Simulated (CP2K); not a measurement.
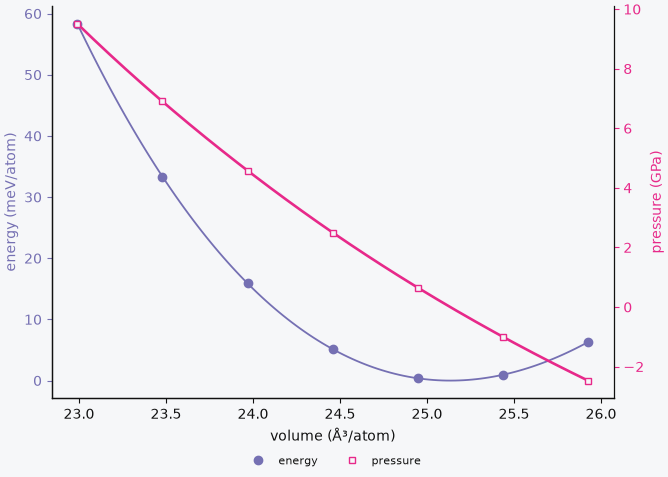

The figure shows the energy and pressure against volume for Bi₂Pd, space group I4/mmm (No. 139).

Starting cell:
```
Bi Pd
1.0
     6.91311    0.00000    0.00000
     5.27809    4.46462    0.00000
    -6.09560   -2.23231    2.37729
Bi Pd
2 1
Direct
  0.63700 0.63700 0.00000
  0.36300 0.36300 0.00000
  0.00000 0.00000 0.00000
```

Method: DFT in Gaussian orbitals with a plane-wave density, no spin polarisation; energies at scaled volumes of the given cell, shape and fractions fixed, counted from the fit's minimum, third-order Birch-Murnaghan fit (CP2K 2026.2). Level: PBEsol.

- k mesh: 11×11×11
- occupations: Fermi–Dirac
- smearing width: 0.05 eV
- potentials: GTH PBE with UZH TZVP basis
- density cutoff: 6803 eV
- program settings: ngrids 4, basis sets Bi TZVP-MOLOPT-PBE-GTH-q5, basis sets Pd TZVP-MOLOPT-PBE-GTH-q18, cutoff ry 500 Ry, rel cutoff ry 60 Ry

**Give the fitted equation-of-state parameters.**

A third-order Birch–Murnaghan fit gives V0 = 25.13 Å³/atom, B0 = 86 GPa and B′ = 4.8.

**How does the pressure vary with volume?**

It falls from 9.51 GPa at volume 22.99 Å³/atom to −2.47 GPa at 25.93 Å³/atom, and changes sign near 25.14 Å³/atom.

Keep in mind: spin-orbit coupling left out, heavy elements; shape and atomic fractions are frozen while scaling, which makes layered, chain and framework solids too stiff.

Cost: the PBEsol equation of state behind this (3 atoms in its input) needed 22 min on one thread of Arm Neoverse V2. The host was shared, so the time is rough.
